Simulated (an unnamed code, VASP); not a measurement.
# Cr2CdSe4 in two plane-wave programs, part 2 of 2

One calculation is typed for both programs; each brings its own data sets and cutoff. How far apart do they land?

VASP 6.6.1 and the unnamed code.

So far. Step 2 (unnamed code: single point, PBE, DFT+U): The run ends at a pressure of 4.70 GPa, with forces up to 0.19 eV/Å.

In doubt: warnings of the run leave room for a lower electronic state, so energies may not be the lowest and differences between runs may mislead.

### 3. VASP: single point, PBE, DFT+U

Level of this step: PBE, DFT+U (Cr d 3.5 eV), spin-polarised from a ferrimagnetic start; plane waves and PAW (Cr_pv, Cd, Se) (VASP).

The same cell, functional, mesh and smearing now go to VASP, with its own data sets and cutoff.

Lines of VASP's logs that name or quote its potential files are left out.

INCAR

```
SYSTEM = Cr2CdSe4
PREC = Normal
ENCUT = 350
EDIFF = 1E-06
NELM = 150
ISMEAR = -1
SIGMA = 0.1
LREAL = .FALSE.
ALGO = Normal
GGA = PE
NBANDS = 77
ISPIN = 2
MAGMOM = 3 3 3 -3 0 0 0 0 0 0 0 0 0 0
LDAU = .TRUE.
LDAUTYPE = 2
LDAUL = 2 -1 -1
LDAUU = 3.5 0 0
LDAUJ = 0 0 0
LDAUPRINT = 1
LASPH = .TRUE.
LMAXMIX = 4
LORBIT = 11
LWAVE = .FALSE.
LCHARG = .FALSE.
KPAR = 4
AMIX = 0.2
BMIX = 1E-04
AMIX_MAG = 0.8
BMIX_MAG = 1E-04
```

POSCAR

```
Cr2CdSe4
1.0
    0.0000000000      5.3700000000      5.3700000000
    5.3700000000      0.0000000000      5.3700000000
    5.3700000000      5.3700000000      0.0000000000
Cr Cd Se
4 2 8
Direct
    0.6250000000      0.6250000000      0.6250000000
    0.1250000000      0.6250000000      0.6250000000
    0.6250000000      0.6250000000      0.1250000000
    0.6250000000      0.1250000000      0.6250000000
    0.0000000000      0.0000000000      0.0000000000
    0.2500000000      0.2500000000      0.2500000000
    0.3894000000      0.3894000000      0.3894000000
    0.4182000000      0.8606000000      0.8606000000
    0.3894000000      0.3894000000      0.8318000000
    0.8606000000      0.4182000000      0.8606000000
    0.8318000000      0.3894000000      0.3894000000
    0.8606000000      0.8606000000      0.8606000000
    0.3894000000      0.8318000000      0.3894000000
    0.8606000000      0.8606000000      0.4182000000
```

KPOINTS

```
Automatic mesh
0
Gamma
6 6 6
0 0 0
```

Potentials, in the order of the species: Cr_pv, Cd and Se (PBE family, release 64).

Started as:

```
$ mpirun -np 4 vasp_std
```

Numbers of over 12 decimals in the logs are rounded to 6 here.

The program printed:

```text
[banner, memory and clock lines left out]
running    4 mpi-ranks, on    1 nodes
 distrk:  each k-point on    1 cores,    4 groups
 distr:  one band on    1 cores,    1 groups

 POSCAR found type information on POSCAR CrCdSe
 POSCAR found :  3 types and      14 ions
 LDA part: xc-table for (Slater+PW92), standard interpolation
 POSCAR, INCAR and KPOINTS ok, starting setup
 FFT: planning ... GRIDC
 FFT: planning ... GRID_SOFT
 FFT: planning ... GRID
 WAVECAR not read
 entering main loop
       N       E                     dE             d eps       ncg     rms          rms(c)
DAV:   1     0.953996838590E+03    0.95400E+03   -0.49569E+04 11480   0.111E+03
DAV:   2     0.240759956718E+02   -0.92992E+03   -0.88606E+03 10640   0.340E+02
DAV:   3    -0.654694025088E+02   -0.89545E+02   -0.86984E+02 12142   0.103E+02
DAV:   4    -0.682691011753E+02   -0.27997E+01   -0.27863E+01 11704   0.167E+01
DAV:   5    -0.683244234238E+02   -0.55322E-01   -0.55281E-01 12906   0.248E+00    0.255E+01
DAV:   6    -0.663371537723E+02    0.19873E+01   -0.30215E+01 12180   0.270E+01    0.154E+01
DAV:   7    -0.666743901515E+02   -0.33724E+00   -0.39423E+00 11374   0.921E+00    0.125E+01
DAV:   8    -0.667425031179E+02   -0.68113E-01   -0.12639E+00 11785   0.577E+00    0.842E+00
DAV:   9    -0.668490441062E+02   -0.10654E+00   -0.38913E-01 11373   0.358E+00    0.311E+00
DAV:  10    -0.668622625426E+02   -0.13218E-01   -0.37397E-02 11512   0.129E+00    0.120E+00
DAV:  11    -0.668693638699E+02   -0.71013E-02   -0.15182E-02 11604   0.925E-01    0.494E-01
DAV:  12    -0.668699153077E+02   -0.55144E-03   -0.44779E-03 11678   0.285E-01    0.288E-01
DAV:  13    -0.668702191146E+02   -0.30381E-03   -0.21608E-03 11438   0.166E-01    0.140E-01
DAV:  14    -0.668704339649E+02   -0.21485E-03   -0.33148E-04 11739   0.116E-01    0.897E-02
DAV:  15    -0.668705263780E+02   -0.92413E-04   -0.10516E-04 12256   0.513E-02    0.419E-02
DAV:  16    -0.668705427892E+02   -0.16411E-04   -0.19085E-05 13795   0.187E-02    0.177E-02
DAV:  17    -0.668705453864E+02   -0.25972E-05   -0.62476E-06 11344   0.107E-02    0.951E-03
DAV:  18    -0.668705454464E+02   -0.59934E-07   -0.12024E-06  7864   0.553E-03
   1 F= -.66870545E+02 E0= -.66867312E+02  d E =-.646729E-02  mag=     6.0014
```

Parts of OUTCAR (step 3):

```text
ion  position               nearest neighbor table
   1  0.625  0.625  0.625-   8 2.54   9 2.54  10 2.54  11 2.54  13 2.54  14 2.54
   2  0.125  0.625  0.625-   7 2.54  12 2.54  10 2.54   9 2.54  13 2.54  14 2.54
   3  0.625  0.625  0.125-   7 2.54  12 2.54  10 2.54  11 2.54   8 2.54  13 2.54
   4  0.625  0.125  0.625-   7 2.54  12 2.54   9 2.54  11 2.54   8 2.54  14 2.54
   5  0.000  0.000  0.000-   8 2.59  10 2.59  14 2.59  12 2.59
   6  0.250  0.250  0.250-   9 2.59  11 2.59  13 2.59   7 2.59
   7  0.389  0.389  0.389-   2 2.54   3 2.54   4 2.54   6 2.59
   8  0.418  0.861  0.861-   1 2.54   3 2.54   4 2.54   5 2.59
   9  0.389  0.389  0.832-   1 2.54   2 2.54   4 2.54   6 2.59
  10  0.861  0.418  0.861-   1 2.54   2 2.54   3 2.54   5 2.59
  11  0.832  0.389  0.389-   1 2.54   3 2.54   4 2.54   6 2.59
  12  0.861  0.861  0.861-   2 2.54   3 2.54   4 2.54   5 2.59
  13  0.389  0.832  0.389-   1 2.54   2 2.54   3 2.54   6 2.59
  14  0.861  0.861  0.418-   1 2.54   2 2.54   4 2.54   5 2.59

  LATTYP: Found a face centered cubic cell.
 ALAT       =    10.7400000000

 Subroutine GETGRP returns: Found 48 space group operations
 (whereof 24 operations were pure point group operations)

The static configuration has the point symmetry T_d .
 The point group associated with its full space group is O_h .

 Found     32 irreducible k-points:

   k-points           NKPTS =     32   k-points in BZ     NKDIM =     32   number of bands    NBANDS=     77

   dimension x,y,z NGX =    36 NGY =   36 NGZ =   36
   dimension x,y,z NGXF=    72 NGYF=   72 NGZF=   72

   ENCUT  =  350.0 eV  25.72 Ry    5.07 a.u.  11.58 11.58 11.58*2*pi/ulx,y,z

   NELECT =     120.0000    total number of electrons

 k-points in reciprocal lattice and weights: Automatic mesh
   0.00000000  0.00000000  0.00000000       0.005
   0.16666667  0.00000000  0.00000000       0.028
   0.00000000  0.16666667  0.00000000       0.009
   0.33333333  0.00000000  0.00000000       0.028
   0.00000000  0.33333333  0.00000000       0.009
   0.50000000  0.00000000  0.00000000       0.014
   0.00000000  0.50000000  0.00000000       0.005
   0.16666667  0.16666667  0.00000000       0.028
   0.33333333  0.16666667  0.00000000       0.028
[...]
0.33333333  0.16666667 -0.33333333       0.028
  -0.33333333  0.50000000  0.16666667       0.056

atom =   1  type =  1  l = 2

 onsite density matrix

spin component  1

  0.9103 -0.0031 -0.0015 -0.0029 -0.0013
 -0.0031  0.9103 -0.0004 -0.0029 -0.0019
 -0.0015 -0.0004  0.4326  0.0001 -0.0089
 -0.0029 -0.0029  0.0001  0.9142  0.0002
 -0.0013 -0.0019 -0.0089  0.0002  0.4223

spin component  2

  0.0264  0.0007 -0.0032  0.0009 -0.0003
  0.0007  0.0264  0.0013  0.0009 -0.0030
 -0.0032  0.0013  0.1848  0.0019  0.0040
  0.0009  0.0009  0.0019  0.0232  0.0033
 -0.0003 -0.0030  0.0040  0.0033  0.1895

 occupancies and eigenvectors

  o =  0.0227  v =  0.0000  0.0000  0.0000  0.0000  0.0000  0.2082  0.2082  0.0131 -0.9553  0.0228      0.0000  0.0000  0.0000  0.0000  0.0000  0.0000  0.0000  0.0000  0.0000  0.0000
  o =  0.0256  v =  0.0000  0.0000  0.0000  0.0000  0.0000 -0.7069  0.7069 -0.0206  0.0000  0.0119      0.0000  0.0000  0.0000  0.0000  0.0000  0.0000  0.0000  0.0000  0.0000  0.0000
  o =  0.0275  v =  0.0000  0.0000  0.0000  0.0000  0.0000  0.6757  0.6757  0.0045  0.2947  0.0077      0.0000  0.0000  0.0000  0.0000  0.0000  0.0000  0.0000  0.0000  0.0000  0.0000
  o =  0.1826  v =  0.0000  0.0000  0.0000  0.0000  0.0000  0.0168 -0.0168 -0.8658  0.0000  0.4999      0.0000  0.0000  0.0000  0.0000  0.0000  0.0000  0.0000  0.0000  0.0000  0.0000
  o =  0.1919  v =  0.0000  0.0000  0.0000  0.0000  0.0000 -0.0115 -0.0115  0.4998  0.0225  0.8657      0.0000  0.0000  0.0000  0.0000  0.0000  0.0000  0.0000  0.0000  0.0000  0.0000
  o =  0.4171  v =  0.0038  0.0038  0.5000 -0.0004  0.8660  0.0000  0.0000  0.0000  0.0000  0.0000      0.0000  0.0000  0.0000  0.0000  0.0000  0.0000  0.0000  0.0000  0.0000  0.0000
[...]
o =  0.9175  v =  0.0000  0.0000  0.0000  0.0000  0.0000 -0.1872 -0.5946  0.0025 -0.7818  0.0108      0.0000  0.0000  0.0000  0.0000  0.0000  0.0000  0.0000  0.0000  0.0000  0.0000

 average (electrostatic) potential at core
       1 -72.6885       2 -72.6885       3 -72.6885       4 -72.7372       5 -37.7459
       6 -37.7459       7 -54.0680       8 -54.0680       9 -54.0680      10 -54.0746
      11 -54.0680      12 -54.0680      13 -54.0746      14 -54.0680

 E-fermi :   4.0800

 spin component 1
 k-point     1 :       0.0000    0.0000    0.0000
  band No.  band energies     occupation
    ...
     59       2.4416      1.00000
     60       2.4416      1.00000
     61       3.7381      0.96830
     62       3.7381      0.96830
     63       3.7414      0.96727
     64       5.2662      0.00001
     65       5.6525      0.00000
     66       5.6526      0.00000
     67       5.7661      0.00000
     68       5.7662      0.00000
    ...

 k-point     2 :       0.1667    0.0000    0.0000
  band No.  band energies     occupation
    ...
     59       2.3076      1.00000
     60       2.4527      1.00000
     61       3.1630      0.99990
     62       3.6883      0.98048
     63       3.7028      0.97752
     64       5.1783      0.00002
     65       5.4454      0.00000
     66       5.5246      0.00000
     67       5.5842      0.00000
     68       5.6622      0.00000
    ...

 k-point     3 :       0.0000    0.1667    0.0000
  band No.  band energies     occupation
    ...
     59       2.4849      1.00000
     60       2.4850      1.00000
     61       3.1974      0.99985
     62       3.6723      0.98332
     63       3.6723      0.98332
     64       4.9647      0.00014
     65       5.5567      0.00000
     66       5.5567      0.00000
     67       5.7432      0.00000
     68       5.7434      0.00000
    ...

 k-point     4 :       0.3333    0.0000    0.0000
  band No.  band energies     occupation
    ...
     59       2.4082      1.00000
     60       2.4124      1.00000
     61       2.6381      1.00000
     62       3.4865      0.99736
     63       3.5284      0.99599
     64       4.9035      0.00027
     65       5.2304      0.00001
     66       5.3764      0.00000
     67       5.4326      0.00000
     68       5.4471      0.00000
    ...

 k-point     5 :       0.0000    0.3333    0.0000
  band No.  band energies     occupation
    ...
     59       2.4065      1.00000
     60       2.6538      1.00000
     61       2.6539      1.00000
     62       3.4742      0.99767
     63       3.4742      0.99767
     64       4.7217      0.00163
     65       5.2069      0.00001
     66       5.2069      0.00001
     67       5.6581      0.00000
     68       5.8810      0.00000
    ...

 k-point     6 :       0.5000    0.0000    0.0000
  band No.  band energies     occupation
    ...
     59       2.4801      1.00000
     60       2.6511      1.00000
     61       2.9242      0.99999
     62       3.2734      0.99969
     63       3.2787      0.99967
     64       4.7819      0.00089
     65       5.2026      0.00001
     66       5.3025      0.00000
     67       5.3113      0.00000
     68       5.3576      0.00000
    ...

  Total        9.1878731      9.1878731      9.1878731      0.2112401      0.2112401     -0.2112401
  in kB       47.5305367     47.5305367     47.5305367      1.0927834      1.0927834     -1.0927834
  external PRESSURE =      47.5305367 kB  Pullay stress =       0.0000000 kB

  energy-cutoff  :      350.00
  volume of cell :      309.71
      direct lattice vectors                 reciprocal lattice vectors
     0.000000000  5.370000000  5.370000000    -0.093109870  0.093109870  0.093109870
     5.370000000  0.000000000  5.370000000     0.093109870 -0.093109870  0.093109870
     5.370000000  5.370000000  0.000000000     0.093109870  0.093109870 -0.093109870

 POSITION                                       TOTAL-FORCE (eV/Angst)
 -----------------------------------------------------------------------------------
      6.71250      6.71250      6.71250        -0.000000      0.000000     -0.000000
      6.71250      4.02750      4.02750        -0.000000      0.000000     -0.000000
      4.02750      4.02750      6.71250        -0.000000      0.000000     -0.000000
      4.02750      6.71250      4.02750        -0.000000      0.000000     -0.000000
      0.00000      0.00000      0.00000        -0.011509      0.011509     -0.011509
      2.68500      2.68500      2.68500         0.011509     -0.011509      0.011509
      4.18216      4.18216      4.18216        -0.132169     -0.136573     -0.132169
      9.24284      6.86716      6.86716         0.132169     -0.132169     -0.136573
      6.55784      6.55784      4.18216         0.136573      0.132169     -0.132169
      6.86716      9.24284      6.86716        -0.090739      0.090739     -0.090739
      4.18216      6.55784      6.55784        -0.132169      0.132169      0.136573
      9.24284      9.24284      9.24284         0.132169      0.136573      0.132169
      6.55784      4.18216      6.55784         0.090739     -0.090739      0.090739
      6.86716      6.86716      9.24284        -0.136573     -0.132169      0.132169
 -----------------------------------------------------------------------------------
    total drift:                               -0.000000      0.000000      0.000000

  FREE ENERGIE OF THE ION-ELECTRON SYSTEM (eV)
  ---------------------------------------------------
  free  energy   TOTEN  =       -66.8705454464 eV

  energy  without entropy=      -66.8640781606  energy(sigma->0) =      -66.86731180

 total charge
# of ion       s       p       d       tot
------------------------------------------
    1        0.277   6.258   4.017  10.552
    2        0.277   6.258   4.017  10.552
    3        0.277   6.258   4.017  10.552
    4        0.277   6.258   4.012  10.547
    5        0.458   0.338   9.532  10.328
    6        0.458   0.338   9.532  10.328
    7        1.445   2.434   0.032   3.910
    8        1.445   2.434   0.032   3.910
    9        1.445   2.434   0.032   3.910
   10        1.445   2.433   0.032   3.909
   11        1.445   2.434   0.032   3.910
   12        1.445   2.434   0.032   3.910
   13        1.445   2.433   0.032   3.909
   14        1.445   2.434   0.032   3.910
--------------------------------------------------
tot         13.581  45.177  35.381  94.138

 magnetization (x)
# of ion       s       p       d       tot
------------------------------------------
    1        0.038   0.037   3.131   3.206
    2        0.038   0.037   3.131   3.206
    3        0.038   0.037   3.131   3.206
    4       -0.022  -0.026  -3.084  -3.133
    5        0.002   0.002  -0.005  -0.001
    6        0.002   0.002  -0.005  -0.001
    7       -0.003  -0.054   0.003  -0.054
    8       -0.003  -0.054   0.003  -0.054
    9       -0.003  -0.054   0.003  -0.054
   10       -0.009  -0.145   0.008  -0.146
   11       -0.003  -0.054   0.003  -0.054
   12       -0.003  -0.054   0.003  -0.054
   13       -0.009  -0.145   0.008  -0.146
   14       -0.003  -0.054   0.003  -0.054
--------------------------------------------------
tot          0.061  -0.523   6.333   5.870

[... 6 further parts left out ...]
```

The run ends at a pressure of 4.75 GPa, with forces up to 0.23 eV/Å.

### 4. Comparison

Known differences besides the PAW data sets themselves: U acts on the PAW sphere in VASP and on atomic orbitals in the unnamed code, so only states and trends compare; the data sets hold 224 valence electrons in the unnamed code (default PAW (the set named soft_2) files) and 120 in VASP; the cutoff is 420 eV in the unnamed code and 350 eV in VASP (PREC = Normal); site moments are counted in spheres of each program's own size. Total energies have different zeros and are not compared.

Both answers:

```tsv
quantity	unnamed code	VASP	difference
pressure (GPa)	4.70	4.75	-0.06
gap on the k mesh (eV)	0.370	0.623	-0.252
total moment (μB)	6.00	6.00	0.00
moment on Cr1 (μB)	3.11	3.21	-0.09
moment on Cr2 (μB)	3.11	3.21	-0.09
moment on Cr3 (μB)	3.11	3.21	-0.09
moment on Cr4 (μB)	-3.05	-3.13	+0.08
moment on Se13 (μB)	-0.18	-0.15	-0.03
moment on Se10 (μB)	-0.18	-0.15	-0.03
moment on Se8 (μB)	-0.07	-0.05	-0.01
moment on Se7 (μB)	-0.07	-0.05	-0.01
```

Forces on 10 of the 14 atoms, picked by the larger force of the two programs (eV/Å; atoms numbered as in POSCAR):

```tsv
atom	unnamed code x, y, z	VASP x, y, z
Cd5	-0.016, 0.016, -0.016	-0.012, 0.012, -0.012
Cd6	0.016, -0.016, 0.016	0.012, -0.012, 0.012
Se7	-0.109, -0.106, -0.109	-0.132, -0.137, -0.132
Se8	0.109, -0.109, -0.106	0.132, -0.132, -0.137
Se9	0.106, 0.109, -0.109	0.137, 0.132, -0.132
Se10	-0.054, 0.054, -0.054	-0.091, 0.091, -0.091
Se11	-0.109, 0.109, 0.106	-0.132, 0.132, 0.137
Se12	0.109, 0.106, 0.109	0.132, 0.137, 0.132
Se13	0.054, -0.054, 0.054	0.091, -0.091, 0.091
Se14	-0.106, -0.109, 0.109	-0.137, -0.132, 0.132
```

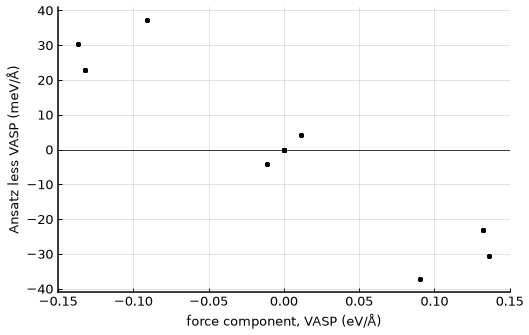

Difference of the force components against their size.

The forces differ by 22 meV/Å r.m.s., which is 23.4 % of the r.m.s. force of 0.09 eV/Å (both taken over all components). The unnamed code's pressure holds a Pulay correction of 0.03 GPa; VASP's holds none.

### 5. What came out

```json
{"difference in moment on Cr1 (single point, PBE, DFT+U)": "-0.093 μB"}
```

In words: The difference in moment on Cr1 is -0.093 μB (single point, PBE, DFT+U). How closely two codes agree says nothing of how well the functional describes the real material.

[Lines on the potential files, build, host, timing and source positions are cut from VASP's logs without a mark.]

[Logs are printed without paths, hosts, clocks, repeated set-up lines and the standing remarks that a program may print on its own settings, such as how far it seeks lower states.]

[Hosts, paths, dates, database ids (printed as entryN), source tags and the programs' standing remarks are cut or masked in the printed files.]
